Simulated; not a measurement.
# BCl2(CCH) (C2HBCl2): one molecule under many settings

How do the results and run time of BCl2(CCH) (C2HBCl2) respond when the settings are drawn wide?

Computed with an electronic-structure code, Gaussian basis. Level: the settings change from run to run.

**1. The relaxed structure**

The structure was relaxed beforehand with B3LYP-D4/def2-SVP.

6 atoms, charge 0, spin multiplicity 1.

Atoms are counted from 1 here; the program's logs count them from 0.

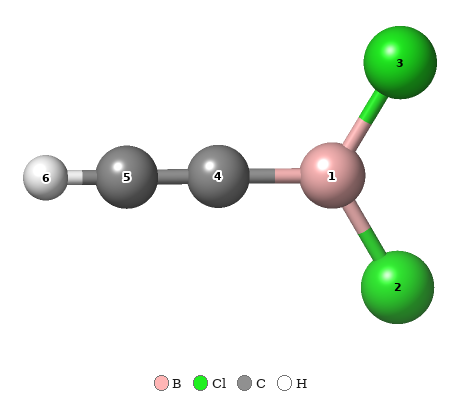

The geometry (boron pink, chlorine green, carbon grey, hydrogen white); atoms are numbered from 1 in the order of the file.

**2. r2SCAN50/6-31++G****

Options: charge +1, multiplicity 2, high accuracy.

in.yaml

```yaml
crystal:
  periodic: [false, false, false]
  atoms:
    - {symbol: B, position_ang: [0.523724, 0.905659, 0.004153]}
    - {symbol: Cl, position_ang: [2.279572, 0.913530, 0.057872]}
    - {symbol: Cl, position_ang: [-0.344831, 2.432073, -0.040241]}
    - {symbol: C, position_ang: [-0.233953, -0.404092, -0.003503]}
    - {symbol: C, position_ang: [-0.842738, -1.458626, -0.007557]}
    - {symbol: H, position_ang: [-1.381765, -2.388554, -0.010723]}
basis:
  gaussian: {orbitals: "6-31++G**"}
total_charge: 1
magnetization: {spin_polarized: true, initial_magnetization: 1}
hamiltonian: {xc: {name: r2SCAN50}}
accuracy: high
output: {forces: true}
```

On the command line:

```sh
$ dft run in.yaml --threads 2 --pin off --events-out ev --progress --plain --max-ram 4352MiB
```

Output, shortened:

```text
Functional definition: r2SCAN50
  name "r2SCAN50"
  cite "Bursch, Neugebauer, Ehlert & Grimme, J. Chem. Phys. 156, 134105 (2022) doi:10.1063/5.0086040"
  cite "Furness, Kaplan, Ning, Perdew & Sun, J. Phys. Chem. Lett. 11, 8208 (2020) doi:10.1021/acs.jpclett.0c02405"
  cite "Furness, Kaplan, Ning, Perdew & Sun, J. Phys. Chem. Lett. 11, 9248 (2020) doi:10.1021/acs.jpclett.0c03077"
  parent r2scan
[...]
2107 factors; integrals over basis functions are off by at most 3.8e-9 eV
[...]
mean field -27796.33224546 eV, -1021.4963689900 hartree, gradient 9.1e-8 eV, S^2 0.755305; 4 other end points of the search recorded, 0 dependent functions left out
[...]
reference -27796.33224967 eV, -1021.4963691446 hartree; 26, 25 occupied and 83, 84 virtual orbitals, 2107 factors
Total energy: -27796.33224967 eV, -1021.4963691446 hartree
Atom 0 at     0.523724     0.905659     0.004153 Å, force     1.478591     2.563417     0.012926 eV/Å
Atom 1 at     2.279572     0.913530     0.057872 Å, force    -1.534422    -0.509210    -0.040996 eV/Å
Atom 2 at    -0.344831     2.432073    -0.040241 Å, force     0.324945    -1.585328     0.028520 eV/Å
Atom 3 at    -0.233953    -0.404092    -0.003503 Å, force     1.041704     1.793612     0.009702 eV/Å
Atom 4 at    -0.842738    -1.458626    -0.007557 Å, force    -1.340610    -2.307918    -0.008927 eV/Å
Atom 5 at    -1.381765    -2.388554    -0.010723 Å, force     0.029792     0.045427    -0.001224 eV/Å
Dipole moment:    -0.871063    -1.506637    -0.007662 e Å
```

Run time: 61 s. Hardware: 2 threads of Intel Xeon Platinum 8259CL at 2.50GHz, shared host; peak memory 0.81 GiB.

Largest force 2.959 eV/Å, ⟨S²⟩ 0.755.

**3. PBEsol/ANO-RCC-VTZP**

Set apart from the defaults: unrestricted orbitals.

in.yaml, as its differences from that of step 2:

```diff
@@ -10,7 +10,6 @@
 basis:
-  gaussian: {orbitals: "6-31++G**"}
-total_charge: 1
-magnetization: {spin_polarized: true, initial_magnetization: 1}
-hamiltonian: {xc: {name: r2SCAN50}}
-accuracy: high
+  gaussian: {orbitals: ANO-RCC-VTZP}
+magnetization: {spin_polarized: true, initial_magnetization: 0}
+hamiltonian: {xc: {name: PBEsol}}
+scf: {omitted_lower_state_checks: [starts]}
 output: {forces: true}
```

Launched as before.

Output, shortened:

```text
Functional definition: PBEsol
  name "PBEsol"
  cite "Perdew et al., Phys. Rev. Lett. 100, 136406 (2008) doi:10.1103/PhysRevLett.100.136406"
  cite "Perdew, Burke & Ernzerhof, Phys. Rev. Lett. 77, 3865 (1996) doi:10.1103/PhysRevLett.77.3865"
  parent pbesol
[...]
1391 factors; their error is unknown
[...]
mean field -27829.08123432 eV, -1022.6998721324 hartree, gradient 4.6e-5 eV, S^2 0.000000; 0 other end points of the search recorded, 0 dependent functions left out
[...]
reference -27829.08129026 eV, -1022.6998741884 hartree; 26, 26 occupied and 146, 146 virtual orbitals, 1391 factors
Total energy: -27829.08129026 eV, -1022.6998741884 hartree
Relativity: scalar
Atom 0 at     0.523724     0.905659     0.004153 Å, force    -0.038769    -0.062934    -0.001551 eV/Å
Atom 1 at     2.279572     0.913530     0.057872 Å, force    -0.237241    -0.000360    -0.007362 eV/Å
Atom 2 at    -0.344831     2.432073    -0.040241 Å, force     0.118846    -0.207055     0.005958 eV/Å
Atom 3 at    -0.233953    -0.404092    -0.003503 Å, force     0.104335     0.174379     0.003457 eV/Å
Atom 4 at    -0.842738    -1.458626    -0.007557 Å, force     0.059182     0.110722     0.000648 eV/Å
Atom 5 at    -1.381765    -2.388554    -0.010723 Å, force    -0.006353    -0.014750    -0.001149 eV/Å
Dipole moment:    -0.171172    -0.295867    -0.001147 e Å
Checks for a lower state left out: starts
```

It took 12 s on 2 threads of Intel Xeon Platinum 8259CL at 2.50GHz, shared host.

Largest force 0.239 eV/Å, dipole 1.64 D, ⟨S²⟩ 0.000.

**4. B97M-V/def2-TZVP**

Set apart from the defaults: multiplicity 3, coordinates scaled by 0.96, density fitting with def2-universal-jkfit.

in.yaml

```yaml
crystal:
  periodic: [false, false, false]
  atoms:
    - {symbol: B, position_ang: [0.502775, 0.869433, 0.003987]}
    - {symbol: Cl, position_ang: [2.188390, 0.876989, 0.055557]}
    - {symbol: Cl, position_ang: [-0.331038, 2.334790, -0.038631]}
    - {symbol: C, position_ang: [-0.224595, -0.387929, -0.003363]}
    - {symbol: C, position_ang: [-0.809028, -1.400281, -0.007255]}
    - {symbol: H, position_ang: [-1.326494, -2.293012, -0.010294]}
basis:
  gaussian: {orbitals: def2-TZVP, fitting: {mean_field: def2-universal-jkfit}}
magnetization: {spin_polarized: true, initial_magnetization: 2}
hamiltonian: {xc: {name: B97M-V}}
scf: {omitted_lower_state_checks: [starts]}
```

Launched as before.

Output, shortened:

```text
Functional definition: B97M-V
  name "B97M-V"
  cite "Mardirossian & Head-Gordon, J. Chem. Phys. 142, 074111 (2015) doi:10.1063/1.4907719"
  cite "Becke, J. Chem. Phys. 107, 8554 (1997) doi:10.1063/1.475007"
  cite "Vydrov & Van Voorhis, J. Chem. Phys. 133, 244103 (2010) doi:10.1063/1.3521275"
  # Of w^i u^j: cxij and so on, Table III.
[...]
  gx(w, u) = cx00 + cx01*u + cx02*u^2 + (cx10 + cx11*u)*w
  gss(w, u) = css00 + css02*u^2 + css10*w + (css32*w^3 + css42*w^4)*u^2
  gos(w, u) = cos00 + cos01*u + cos03*u^3 + cos10*w + cos32*w^3*u^2
[...]
      + integral(e_c_pw_mod_opposite_spin*gos(b97_w_opposite, b97_u_opposite)) + vv10(b, c)
[...]
499 factors; integrals over basis functions are off by at most 2.9e-1 eV
[...]
mean field -27803.44282871 eV, -1021.7576781048 hartree, gradient 4.4e-6 eV, S^2 2.008514; 0 other end points of the search recorded, 0 dependent functions left out
reference -27803.44288259 eV, -1021.7576800848 hartree; 27, 25 occupied and 146, 148 virtual orbitals, 499 factors
Total energy: -27803.44288259 eV, -1021.7576800848 hartree
Checks for a lower state left out: starts
```

It took 30 s on 2 threads of Intel Xeon Platinum 8259CL at 2.50GHz, shared host.

⟨S²⟩ 2.009.

**5. PBE0/aug-cc-pVDZ**

This run has coordinates scaled by 1.12, a point charge of -1.00 e beside it.

in.yaml

```yaml
crystal:
  periodic: [false, false, false]
  atoms:
    - {symbol: B, position_ang: [0.586571, 1.014338, 0.004651]}
    - {symbol: Cl, position_ang: [2.553121, 1.023154, 0.064816]}
    - {symbol: Cl, position_ang: [-0.386211, 2.723922, -0.045070]}
    - {symbol: C, position_ang: [-0.262028, -0.452583, -0.003924]}
    - {symbol: C, position_ang: [-0.943866, -1.633662, -0.008464]}
    - {symbol: H, position_ang: [-1.547577, -2.675181, -0.012010]}
basis:
  gaussian: {orbitals: aug-cc-pVDZ, point_charges: [{charge: -1.00, position_ang: [7.272, 0.012, 0.486]}]}
hamiltonian: {xc: {name: PBE0}}
```

Launched as before.

Output:

```text
Functional definition: PBE0
  name "PBE0"
  cite "Adamo & Barone, J. Chem. Phys. 110, 6158 (1999) doi:10.1063/1.478522"
  cite "Perdew, Burke & Ernzerhof, Phys. Rev. Lett. 77, 3865 (1996) doi:10.1103/PhysRevLett.77.3865"
  parent pbe
  parameter a = 0.25
  parameter kappa = 0.804
  parameter beta = 0.06672455060314922
  exchange = (1 - a)*pbe_x(kappa = kappa, mu = beta*pi^2/3) + a*exact_x
  correlation = pbe_c(beta = beta)
1433 factors; their error is unknown
mean field evaluation 1: about -27795.0785 eV, gradient 3.4e1 eV
mean field evaluation 2: about -27791.7098 eV, gradient 4.6e1 eV
mean field evaluation 4: about -27798.3878 eV, gradient 9.1e0 eV
mean field evaluation 8: about -27798.7748 eV, gradient 2.5e-1 eV
mean field evaluation 16: about -27798.7750 eV, gradient 6.4e-5 eV
mean field -27798.77497597 eV, -1021.5861376803 hartree, gradient 6.4e-5 eV, S^2 0.000000; 0 other end points of the search recorded, 0 dependent functions left out
reference -27798.77503028 eV, -1021.5861396764 hartree; 26, 26 occupied and 106, 106 virtual orbitals, 1433 factors
Total energy: -27798.77503028 eV, -1021.5861396764 hartree
```

It took 3.6 s on 2 threads of Intel Xeon Platinum 8259CL at 2.50GHz, shared host.

**6. SVWN5/cc-pVTZ**

in.yaml

```yaml
crystal:
  periodic: [false, false, false]
  atoms:
    - {symbol: B, position_ang: [0.523724, 0.905659, 0.004153]}
    - {symbol: Cl, position_ang: [2.279572, 0.913530, 0.057872]}
    - {symbol: Cl, position_ang: [-0.344831, 2.432073, -0.040241]}
    - {symbol: C, position_ang: [-0.233953, -0.404092, -0.003503]}
    - {symbol: C, position_ang: [-0.842738, -1.458626, -0.007557]}
    - {symbol: H, position_ang: [-1.381765, -2.388554, -0.010723]}
basis:
  gaussian: {orbitals: cc-pVTZ}
hamiltonian: {xc: {name: SVWN5}}
scf: {omitted_lower_state_checks: [starts]}
```

The command is unchanged.

Output:

```text
Functional definition: SVWN5
  name "SVWN5"
  cite "Dirac, Proc. Camb. Phil. Soc. 26, 376 (1930) doi:10.1017/S0305004100016108"
  cite "Slater, Phys. Rev. 81, 385 (1951) doi:10.1103/PhysRev.81.385"
  cite "Vosko, Wilk & Nusair, Can. J. Phys. 58, 1200 (1980) doi:10.1139/p80-159"
  exchange = slater_x
  correlation = vwn5_c
these checks for a lower state are left out or cut short: starts
1146 factors; their error is unknown
mean field evaluation 1: about -27699.2755 eV, gradient 5.6e1 eV
mean field evaluation 2: about -27680.7211 eV, gradient 9.3e1 eV
mean field evaluation 4: about -27705.8551 eV, gradient 2.3e1 eV
mean field evaluation 8: about -27707.1914 eV, gradient 1.0e-1 eV
mean field evaluation 16: about -27707.1627 eV, gradient 1.0e-4 eV
mean field -27707.16270071 eV, -1018.2194486616 hartree, gradient 3.8e-5 eV, S^2 0.000000; 0 other end points of the search recorded, 0 dependent functions left out
reference -27707.16273395 eV, -1018.2194498832 hartree; 26, 26 occupied and 146, 146 virtual orbitals, 1146 factors
Total energy: -27707.16273395 eV, -1018.2194498832 hartree
Checks for a lower state left out: starts
```

Wall time 2.1 s (2 threads of Intel Xeon Platinum 8259CL at 2.50GHz, shared host).

**7. r2SCANh/cc-pVTZ**

Set apart from the defaults: atoms shaken by 0.15 Å.

in.yaml

```yaml
crystal:
  periodic: [false, false, false]
  atoms:
    - {symbol: B, position_ang: [0.522190, 0.760291, -0.066004]}
    - {symbol: Cl, position_ang: [2.158226, 0.834843, 0.209247]}
    - {symbol: Cl, position_ang: [-0.516156, 2.305025, -0.244584]}
    - {symbol: C, position_ang: [-0.415458, -0.329305, 0.075774]}
    - {symbol: C, position_ang: [-0.718489, -1.535672, -0.063757]}
    - {symbol: H, position_ang: [-1.200528, -2.477542, -0.171528]}
basis:
  gaussian: {orbitals: cc-pVTZ}
hamiltonian: {xc: {name: r2SCANh}}
scf: {omitted_lower_state_checks: [starts]}
output: {forces: true}
```

Same command.

Output, shortened:

```text
Functional definition: r2SCANh
  name "r2SCANh"
  cite "Bursch, Neugebauer, Ehlert & Grimme, J. Chem. Phys. 156, 134105 (2022) doi:10.1063/5.0086040"
  cite "Furness, Kaplan, Ning, Perdew & Sun, J. Phys. Chem. Lett. 11, 8208 (2020) doi:10.1021/acs.jpclett.0c02405"
  cite "Furness, Kaplan, Ning, Perdew & Sun, J. Phys. Chem. Lett. 11, 9248 (2020) doi:10.1021/acs.jpclett.0c03077"
  parent r2scan
[...]
1146 factors; their error is unknown
[...]
mean field -27810.14347071 eV, -1022.0039221563 hartree, gradient 4.4e-5 eV, S^2 0.000000; 0 other end points of the search recorded, 0 dependent functions left out
[...]
reference -27810.14347931 eV, -1022.0039224722 hartree; 26, 26 occupied and 146, 146 virtual orbitals, 1146 factors
Total energy: -27810.14347931 eV, -1022.0039224722 hartree
Atom 0 at     0.522190     0.760291    -0.066004 Å, force    -2.684939     3.216963     0.324507 eV/Å
Atom 1 at     2.158226     0.834843     0.209247 Å, force     1.793461    -0.034352     0.025748 eV/Å
Atom 2 at    -0.516156     2.305025    -0.244584 Å, force     1.158733    -0.526707    -0.184891 eV/Å
Atom 3 at    -0.415458    -0.329305     0.075774 Å, force    -0.431821    -5.962754    -0.690278 eV/Å
Atom 4 at    -0.718489    -1.535672    -0.063757 Å, force     0.174079     3.402998     0.518280 eV/Å
Atom 5 at    -1.200528    -2.477542    -0.171528 Å, force    -0.009513    -0.096149     0.006633 eV/Å
Dipole moment:     0.044932    -0.526239    -0.026262 e Å
Checks for a lower state left out: starts
```

Wall time 9.5 s (2 threads of Intel Xeon Platinum 8259CL at 2.50GHz, shared host).

Largest force 6.018 eV/Å, dipole 2.54 D.

[end of part 1 of 2]
